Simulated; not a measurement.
# La on the Si site in SiO₂: how the atoms around it move

La on the Si site in SiO₂, a crystal with space group P3₁21: charge state −1, in a supercell of 72 atoms. The atoms were relaxed with r²SCAN.

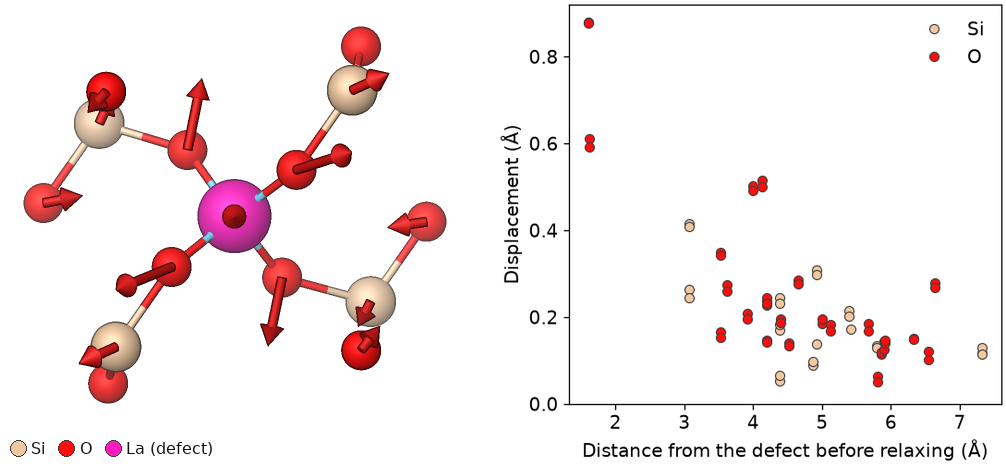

Left: the surroundings of the defect before relaxing, with arrows 2 times as long as the displacements. Right: how far each other atom moves.

The nearest neighbours of the La atom are four O. Their distance from it grows from 1.61 to 2.22 Å on average. La itself leaves the site's centre by 0.37 Å. The largest displacement of another atom is 0.88 Å; beyond 4.9 Å, half the shortest distance between a defect and its periodic image, no atom moves by more than 0.30 Å.

Cost of the run (relaxation of atoms, r2SCAN, LaSi23O48, 72 atoms, charge -1, k-mesh 1×1×1, cutoff 500 eV): 3.9 min of wall time on 4 threads of Arm Neoverse V1, shared host.
